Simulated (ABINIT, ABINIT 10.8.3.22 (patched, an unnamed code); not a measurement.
# Ca2H6Os (Fm-3m): G0W0 on several meshes in ABINIT

Wanted: mesh dependence and cost of G0W0 for Ca2H6Os (Fm-3m).

Program: ABINIT 10.8.3.22 (patched build). Level of theory: PBEsol and many-body steps on it, plane waves. Results are calculated unless marked as measured.

### Step 1. Starting point

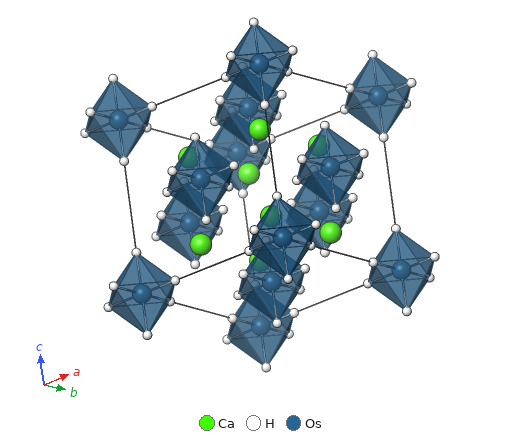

The starting structure, seen from a free direction (calcium green, hydrogen white, osmium blue). This picture shows the conventional cell, with its axes. Some periodic images of atoms are drawn too.

The cell and positions are those that the Materials Project relaxed with its own functionals (PBE, PBE+U or r2SCAN), kept fixed. Spin-orbit coupling is left out unless a step names it.

### Step 2. Empty states on the mesh, 2×2×2 mesh, 190 bands

This step: ABINIT 10.8.3.22 (patched build); DFT, PBEsol, plane waves, norm-conserving pseudopotentials.

The sums over transitions need many empty states on a uniform mesh; this step solves for them.

File run.abi:

```
acell 3*1.0 Angstrom
rprim 
  -0.000000000000 3.614821300000 3.614821300000
  3.614821300000 -0.000000000000 3.614821300000
  3.614821300000 3.614821300000 -0.000000000000
ntypat 3
znucl 20 1 76
natom 9
typat 1 1 2 2 2 2 2 2 3
xred 
  0.250000000000 0.250000000000 0.250000000000
  0.750000000000 0.750000000000 0.750000000000
  0.762819760000 0.237180240000 0.237180240000
  0.237180240000 0.762819760000 0.762819760000
  0.237180240000 0.762819760000 0.237180240000
  0.762819760000 0.237180240000 0.762819760000
  0.237180240000 0.237180240000 0.762819760000
  0.762819760000 0.762819760000 0.237180240000
  0.000000000000 0.000000000000 0.000000000000
pp_dirpath "pseudos"
pseudos "Ca.upf, H.upf, Os.upf"
ecut 33
ngkpt 2 2 2
nshiftk 1
shiftk 0 0 0
kptopt 1
chksymbreak 0
iscf -2
irdden 1
istwfk *1
nband 190
nbdbuf 16
tolwfr 1e-09
nstep 60
prtvol 0
indata_prefix "in"
outdata_prefix "out"
tmpdata_prefix "tmp"
```

Command:

```sh
abinit run.abi > log
```

Numbers of over 12 decimals in the logs are rounded to 6 here.

The log of the run:

```text
.Version 10.8.3.22 of ABINIT. v10.8.2 released Aug 2026.

 Symmetries : space group Fm -3 m (#225); Bravais cF (face-center cubic)
[... echo of the input left out ...]
== DATASET  1 ==================================================================
-   mpi_nproc: 1, omp_nthreads: -1 (-1 if OMP is not activated)

--- !DatasetInfo
iteration_state: {dtset: 1, }
dimensions: {natom: 9, nkpt: 3, mband: 190, nsppol: 1, nspinor: 1, nspden: 1, mpw: 5817, }
cutoff_energies: {ecut:  33.0, pawecutdg:  -1.0, }
[...]
2.69139    2.69139    2.69139    2.72850    2.72850    2.72850    2.73674    2.73674
   2.73674    2.89049    2.89049    2.89050    2.90652    2.90653    2.90653    2.94158
   2.94176    2.94229    2.96615    2.96661    2.97020    2.97800
 prteigrs : prtvol=0 or 1, do not print more k-points.

== END DATASET(S) ==============================================================
================================================================================

 -outvars: echo values of variables after computation  --------
            nband         190
             nkpt           3
          spgroup         225
 [... the other variables as echoed above ...]

 Calculation completed.
```

It took 2 min on 1 MPI rank of Arm Neoverse V2, shared host; peak memory 0.13 GiB.

This step gave:

- gap: 2.604 eV
- k of the valence top: 0.5, 0.5, 0
- k of the conduction bottom: 0.5, 0.5, 0
- least direct gap: 2.604 eV
- k points computed: 3
- lowest point of the top converged band, above the valence top: 69.6299 eV

On this mesh the gap is 2.604 eV.

The density comes from a self-consistent run that is not shown.

### Step 3. Screening, 2×2×2 mesh, 83 bands, screening to 114.3 eV

The RPA dielectric matrix is built and inverted for each q.

This step: RPA screening on PBEsol, plane waves, norm-conserving pseudopotentials.

run.abi, as its differences from that of step 2:

```diff
@@ -27,10 +27,11 @@
 chksymbreak 0
-iscf -2
-irdden 1
 istwfk *1
-nband 190
-nbdbuf 16
-tolwfr 1e-09
-nstep 60
-prtvol 0
+occopt 1
+irdwfk 1
+optdriver 3
+nband 83
+ecuteps 4.2
+inclvkb 2
+awtr 1
+symchi 1
 indata_prefix "in"
```

Command:

```sh
abinit run.abi > log
```

The log of the run:

```text
.Version 10.8.3.22 of ABINIT. v10.8.2 released Aug 2026.

 Symmetries : space group Fm -3 m (#225); Bravais cF (face-center cubic)
[... echo of the input left out ...]
== DATASET  1 ==================================================================
-   mpi_nproc: 1, omp_nthreads: -1 (-1 if OMP is not activated)

--- !DatasetInfo
iteration_state: {dtset: 1, }
dimensions: {natom: 9, nkpt: 3, mband: 83, nsppol: 1, nspinor: 1, nspden: 1, mpw: 5817, }
cutoff_energies: {ecut:  33.0, pawecutdg:  -1.0, }
electrons: {nelect:   4.20000000E+01, charge:   0.00000000E+00, occopt:   1.00000000E+00, tsmear:   1.00000000E-02, }

 SCREENING: Calculation of the susceptibility and dielectric matrices

 Based on a program developped by R.W. Godby, V. Olevano, G. Onida, and L. Reining.
 Incorporated in ABINIT by V. Olevano, G.-M. Rignanese, and M. Torrent.
.Using double precision arithmetic ; gwpc =  8

[... cell and pseudopotentials left out ...]
--------------------------------------------------------------------------------

 ==== K-mesh for the wavefunctions ====
 Number of points in the irreducible wedge :     3
[... list of points left out ...]
 Together with 48 symmetry operations and time-reversal symmetry
 yields     8 points in the full Brillouin Zone.

 ==== Q-mesh for the screening function ====
 Number of points in the irreducible wedge :     3
[... list of points left out ...]
 Together with 48 symmetry operations and time-reversal symmetry
 yields     8 points in the full Brillouin Zone.

 setmesh: FFT mesh size selected  =    36x   36x   36
          total number of points  =        46656

 vcoul_init : cutoff-mode = AUXILIARY_FUNCTION
 q-points for optical limit:   1
     1)      0.000010    0.000020    0.000030

- screening: taking advantage of time-reversal symmetry
- Maximum band index for partially occupied states nbvw = 21
- Remaining bands to be divided among processors   nbcw = 62
- Number of bands treated by each node ~62

 Number of electrons calculated from density =   42.0000; Expected =   42.0000
 average of density, n =  0.065881
 r_s =    1.5360
 omega_plasma =   24.7592 [eV]

 calculating chi0 at frequencies [eV] :
  1    0.000000E+00    0.000000E+00
  2    0.000000E+00    2.475921E+01

--------------------------------------------------------------------------------
  q-point number  1        q = ( 0.000000, 0.000000, 0.000000) [r.l.u.]
--------------------------------------------------------------------------------
[... chi0 elements left out ...]
 For q-point:  0.000010 0.000020 0.000030
  dielectric constant =   4.7287
  dielectric constant without local fields =   5.7233

  Average fulfillment of the sum rule on Im[epsilon] for q-point    1 :     53.43  [%]
[... wings left out ...]
  q-point number  2        q = ( 0.500000, 0.000000, 0.000000) [r.l.u.]
--------------------------------------------------------------------------------
[... chi0 elements left out ...]
  Average fulfillment of the sum rule on Im[epsilon] for q-point    2 :     61.84  [%]

 [... 1 further q-points ...]
```

Run time: 27 s. Hardware: 1 MPI rank; peak memory 0.39 GiB.

This step gave:

- ε∞ with local fields, on this mesh, along the program's q direction: 4.729
- the same without local fields: 5.723
- plasma frequency: 24.76 eV
- plane waves in the screening matrix: 259

Local fields lower ε∞ by 17 %. On a Γ-centred mesh this coarse the value itself is usually too large, while a short band sum pulls it down.

### Step 4. 2×2×2

The self-energy is evaluated for the states that the input lists, and the levels follow from it, in one-shot runs by the linearised quasiparticle equation.

This step: G0W0 on PBEsol, plane waves, norm-conserving pseudopotentials.

run.abi, as its differences from that of step 3:

```diff
@@ -30,8 +30,17 @@
 irdwfk 1
-optdriver 3
+optdriver 4
 nband 83
+gwcalctyp 0
+ecutsigx 33
+symsigma 1
+nkptgw 2
+kptgw 
+  0.5000000000 0.5000000000 0.0000000000
+  0.0000000000 0.0000000000 0.0000000000
+bdgw 
+  20 23
+  19 23
 ecuteps 4.2
-inclvkb 2
-awtr 1
-symchi 1
+irdscr 1
+ppmodel 1
 indata_prefix "in"
```

Command:

```sh
abinit run.abi > log
```

The log of the run:

```text
.Version 10.8.3.22 of ABINIT. v10.8.2 released Aug 2026.

 Symmetries : space group Fm -3 m (#225); Bravais cF (face-center cubic)
[... echo of the input left out ...]
== DATASET  1 ==================================================================
-   mpi_nproc: 1, omp_nthreads: -1 (-1 if OMP is not activated)

--- !DatasetInfo
iteration_state: {dtset: 1, }
dimensions: {natom: 9, nkpt: 3, mband: 83, nsppol: 1, nspinor: 1, nspden: 1, mpw: 5817, }
cutoff_energies: {ecut:  33.0, pawecutdg:  -1.0, }
electrons: {nelect:   4.20000000E+01, charge:   0.00000000E+00, occopt:   1.00000000E+00, tsmear:   1.00000000E-02, }

 SIGMA: Calculation of the GW corrections

 Based on a program developped by R.W. Godby, V. Olevano, G. Onida, and L. Reining.
 Incorporated in ABINIT by V. Olevano, G.-M. Rignanese, and M. Torrent.
.Using double precision arithmetic ; gwpc =  8

[... cell and pseudopotentials left out ...]
--------------------------------------------------------------------------------

 ==== K-mesh for the wavefunctions ====
 Number of points in the irreducible wedge :     3
[... list of points left out ...]
 Together with 48 symmetry operations and time-reversal symmetry
 yields     8 points in the full Brillouin Zone.

 ==== Q-mesh for screening function ====
 Number of points in the irreducible wedge :     3
[... list of points left out ...]
 Together with 48 symmetry operations and time-reversal symmetry
 yields     8 points in the full Brillouin Zone.

 vcoul_init : cutoff-mode = AUXILIARY_FUNCTION
 q-points for optical limit:   1
     1)      0.000010    0.000020    0.000030
 setmesh: FFT mesh size selected  =    50x   50x   50
          total number of points  =       125000

 Number of electrons calculated from density =   42.0000; Expected =   42.0000
 average of density, n =  0.065881
 r_s =    1.5360
 omega_plasma =   24.7592 [eV]

 === KS Band Gaps ===
  >>>> For spin  1
   Minimum direct gap =   2.6043 [eV], located at k-point      :   0.5000  0.5000  0.0000
   Fundamental gap    =   2.6043 [eV], Top of valence bands at :   0.5000  0.5000  0.0000
                                       Bottom of conduction at :   0.5000  0.5000  0.0000
 SIGMA fundamental parameters:
 PLASMON POLE MODEL  1
 number of plane-waves for SigmaX                 5817
 number of plane-waves for SigmaC and W            259
 number of plane-waves for wavefunctions          5817
 number of bands                                    83
 number of independent spin polarizations            1
 number of spinorial components                      1
 number of k-points in IBZ                           3
 number of q-points in IBZ                           3
 number of symmetry operations                      48
 number of k-points in BZ                            8
 number of q-points in BZ                            8
 number of frequencies for dSigma/dE                 9
 frequency step for dSigma/dE [eV]                0.25
 number of omega for Sigma on real axis              0
 max omega for Sigma on real axis  [eV]           0.00
 zcut for avoiding poles [eV]                     0.10

 EPSILON^-1 parameters (SCR file):
 dimension of the eps^-1 matrix on file            259
 dimension of the eps^-1 matrix used               259
 number of plane-waves for wavefunctions          5817
 number of bands                                    83
 number of q-points in IBZ                           3
 number of frequencies                               2
 number of real frequencies                          1
 number of imag frequencies                          1

 matrix elements of self-energy operator (all in [eV])

 Perturbative Calculation

--- !SelfEnergy_ee
iteration_state: {dtset: 1, }
kpoint     : [   0.500,    0.500,    0.000, ]
spin       : 1
KS_gap     :    2.604
QP_gap     :    3.834
Delta_QP_KS:    1.230
data: !SigmaeeData |
     Band     E0 <VxcDFT>   SigX SigC(E0)      Z dSigC/dE  Sig(E)    E-E0       E
       20   4.616 -17.054 -19.640   3.181   0.799  -0.252 -16.579   0.475   5.091
       21   4.616 -17.054 -19.640   3.181   0.799  -0.252 -16.579   0.475   5.091
       22   7.221 -13.746  -8.661  -3.030   0.829  -0.206 -12.042   1.705   8.925
       23   8.171 -12.329  -6.155  -3.738   0.831  -0.203 -10.304   2.025  10.196

--- !SelfEnergy_ee
iteration_state: {dtset: 1, }
kpoint     : [   0.000,    0.000,    0.000, ]
spin       : 1
KS_gap     :    4.543
QP_gap     :    6.528
Delta_QP_KS:    1.985
data: !SigmaeeData |
     Band     E0 <VxcDFT>   SigX SigC(E0)      Z dSigC/dE  Sig(E)    E-E0       E
       19   4.447 -16.649 -19.388   3.180   0.798  -0.252 -16.297   0.352   4.799
       20   4.447 -16.649 -19.388   3.180   0.798  -0.252 -16.297   0.352   4.799
       21   4.447 -16.649 -19.388   3.180   0.798  -0.252 -16.297   0.352   4.799
       22   8.990 -14.735  -8.063  -3.825   0.821  -0.218 -12.398   2.338  11.327
       23   8.990 -14.735  -8.063  -3.825   0.821  -0.218 -12.398   2.338  11.327

== END DATASET(S) ==============================================================
================================================================================

 -outvars: echo values of variables after computation  --------
           etotal      0.0000000000E+00
            nband          83
             nkpt           3
          spgroup         225
 [... the other variables as echoed above ...]

 Calculation completed.
```

Elapsed: 11 s, on 1 MPI rank; peak memory 0.32 GiB.

This step gave:

```yaml
g0w0_gap_on_the_points_computed: 3.834 eV
starting_gap_on_the_mesh: 2.604 eV
k_of_the_valence_top: 0.5, 0.5, 0
k_of_the_conduction_bottom: 0.5, 0.5, 0
z_at_the_valence_top: 0.799
z_at_the_conduction_bottom: 0.829
least_direct_g0w0_gap_on_the_computed_points: 3.834 eV
```

The gap on the mesh goes from 2.60 eV to 3.83 eV, a correction of +1.23 eV.

### Step 5. Empty states on the mesh, 4×4×4 mesh, 91 bands

This step: DFT, PBEsol, plane waves, norm-conserving pseudopotentials.

run.abi, as its differences from that of step 4:

```diff
@@ -22,3 +22,3 @@
 ecut 33
-ngkpt 2 2 2
+ngkpt 4 4 4
 nshiftk 1
@@ -27,20 +27,10 @@
 chksymbreak 0
+iscf -2
+irdden 1
 istwfk *1
-occopt 1
-irdwfk 1
-optdriver 4
-nband 83
-gwcalctyp 0
-ecutsigx 33
-symsigma 1
-nkptgw 2
-kptgw 
-  0.5000000000 0.5000000000 0.0000000000
-  0.0000000000 0.0000000000 0.0000000000
-bdgw 
-  20 23
-  19 23
-ecuteps 4.2
-irdscr 1
-ppmodel 1
+nband 91
+nbdbuf 8
+tolwfr 1e-09
+nstep 60
+prtvol 0
 indata_prefix "in"
```

Command:

```sh
abinit run.abi > log
```

The log of the run:

```text
.Version 10.8.3.22 of ABINIT. v10.8.2 released Aug 2026.

 Symmetries : space group Fm -3 m (#225); Bravais cF (face-center cubic)
[... echo of the input left out ...]
== DATASET  1 ==================================================================
-   mpi_nproc: 1, omp_nthreads: -1 (-1 if OMP is not activated)

--- !DatasetInfo
iteration_state: {dtset: 1, }
dimensions: {natom: 9, nkpt: 8, mband: 91, nsppol: 1, nspinor: 1, nspden: 1, mpw: 5817, }
cutoff_energies: {ecut:  33.0, pawecutdg:  -1.0, }
[...]
1.31660    1.34500    1.34500    1.34500    1.39434    1.39434    1.39434    1.40188
   1.40188    1.45546    1.45546    1.45546    1.53447    1.57389    1.57389    1.57389
   1.57958    1.65739    1.65937
 prteigrs : prtvol=0 or 1, do not print more k-points.

== END DATASET(S) ==============================================================
================================================================================

 -outvars: echo values of variables after computation  --------
            nband          91
             nkpt           8
          spgroup         225
 [... the other variables as echoed above ...]

 Calculation completed.
```

Run time: 1.7 min. Hardware: 1 MPI rank; peak memory 0.13 GiB.

Numbers from this step:

| Item | Value |
| --- | --- |
| gap | 2.596 eV |
| k of the valence top | -0.25, 0.5, 0.25 |
| k of the conduction bottom | 0.5, 0.5, 0 |
| least direct gap | 2.604 eV |
| k points computed | 8 |
| lowest point of the top converged band, above the valence top | 34.98 eV |

On this mesh the gap is 2.596 eV.

### Step 6. Screening, 4×4×4 mesh, 83 bands, screening to 114.3 eV

This step: RPA screening on PBEsol, plane waves, norm-conserving pseudopotentials.

run.abi, as its differences from that of step 5:

```diff
@@ -27,10 +27,11 @@
 chksymbreak 0
-iscf -2
-irdden 1
 istwfk *1
-nband 91
-nbdbuf 8
-tolwfr 1e-09
-nstep 60
-prtvol 0
+occopt 1
+irdwfk 1
+optdriver 3
+nband 83
+ecuteps 4.2
+inclvkb 2
+awtr 1
+symchi 1
 indata_prefix "in"
```

Command:

```sh
abinit run.abi > log
```

The log of the run:

```text
.Version 10.8.3.22 of ABINIT. v10.8.2 released Aug 2026.

 Symmetries : space group Fm -3 m (#225); Bravais cF (face-center cubic)
[... echo of the input left out ...]
== DATASET  1 ==================================================================
-   mpi_nproc: 1, omp_nthreads: -1 (-1 if OMP is not activated)

--- !DatasetInfo
iteration_state: {dtset: 1, }
dimensions: {natom: 9, nkpt: 8, mband: 83, nsppol: 1, nspinor: 1, nspden: 1, mpw: 5817, }
cutoff_energies: {ecut:  33.0, pawecutdg:  -1.0, }
electrons: {nelect:   4.20000000E+01, charge:   0.00000000E+00, occopt:   1.00000000E+00, tsmear:   1.00000000E-02, }

 SCREENING: Calculation of the susceptibility and dielectric matrices

 Based on a program developped by R.W. Godby, V. Olevano, G. Onida, and L. Reining.
 Incorporated in ABINIT by V. Olevano, G.-M. Rignanese, and M. Torrent.
.Using double precision arithmetic ; gwpc =  8

[... cell and pseudopotentials left out ...]
--------------------------------------------------------------------------------

 ==== K-mesh for the wavefunctions ====
 Number of points in the irreducible wedge :     8
[... list of points left out ...]
 Together with 48 symmetry operations and time-reversal symmetry
 yields    64 points in the full Brillouin Zone.

 ==== Q-mesh for the screening function ====
 Number of points in the irreducible wedge :     8
[... list of points left out ...]
 Together with 48 symmetry operations and time-reversal symmetry
 yields    64 points in the full Brillouin Zone.

 setmesh: FFT mesh size selected  =    36x   36x   36
          total number of points  =        46656

 vcoul_init : cutoff-mode = AUXILIARY_FUNCTION
 q-points for optical limit:   1
     1)      0.000010    0.000020    0.000030

- screening: taking advantage of time-reversal symmetry
- Maximum band index for partially occupied states nbvw = 21
- Remaining bands to be divided among processors   nbcw = 62
- Number of bands treated by each node ~62

 Number of electrons calculated from density =   42.0000; Expected =   42.0000
 average of density, n =  0.065881
 r_s =    1.5360
 omega_plasma =   24.7592 [eV]

 calculating chi0 at frequencies [eV] :
  1    0.000000E+00    0.000000E+00
  2    0.000000E+00    2.475921E+01

--------------------------------------------------------------------------------
  q-point number  1        q = ( 0.000000, 0.000000, 0.000000) [r.l.u.]
--------------------------------------------------------------------------------
[... chi0 elements left out ...]
 For q-point:  0.000010 0.000020 0.000030
  dielectric constant =   4.4182
  dielectric constant without local fields =   5.3615

  Average fulfillment of the sum rule on Im[epsilon] for q-point    1 :     53.72  [%]
[... wings left out ...]
  q-point number  2        q = ( 0.250000, 0.000000, 0.000000) [r.l.u.]
--------------------------------------------------------------------------------
[... chi0 elements left out ...]
  Average fulfillment of the sum rule on Im[epsilon] for q-point    2 :     68.42  [%]

 [... 6 further q-points ...]
```

The job ended after 3.4 min (1 MPI rank; peak memory 0.71 GiB).

This step gave:

| Quantity | Value |
| --- | --- |
| ε∞ with local fields, on this mesh, along the program's q direction | 4.418 |
| the same without local fields | 5.362 |
| plasma frequency | 24.76 eV |
| plane waves in the screening matrix | 259 |

(Continued in part 2 of 2.)

[Paths, hosts, dates, memory and timing lines, banners, echoed tables and standing remarks are left out of the program output.]

[Logs are printed without paths, hosts, clocks, repeated set-up lines and the standing remarks that a program may print on its own settings, such as how far it seeks lower states.]

[Runs of the session that timed out or met a known fault of the program may be left out.]

[Hosts, paths, dates, database ids (printed as entryN), source tags and the programs' standing remarks are cut or masked in the printed files.]

[G0W0 gaps are taken among the corrected bands and points alone; a level outside them can change the order at an edge.]

[Where the unnamed code stands beside ABINIT at settings called matched, ABINIT's density can come from a denser mesh and the files from another edition; pairs whose starting gaps differed by over 0.03 eV were left out, so agreement reads better than it is.]
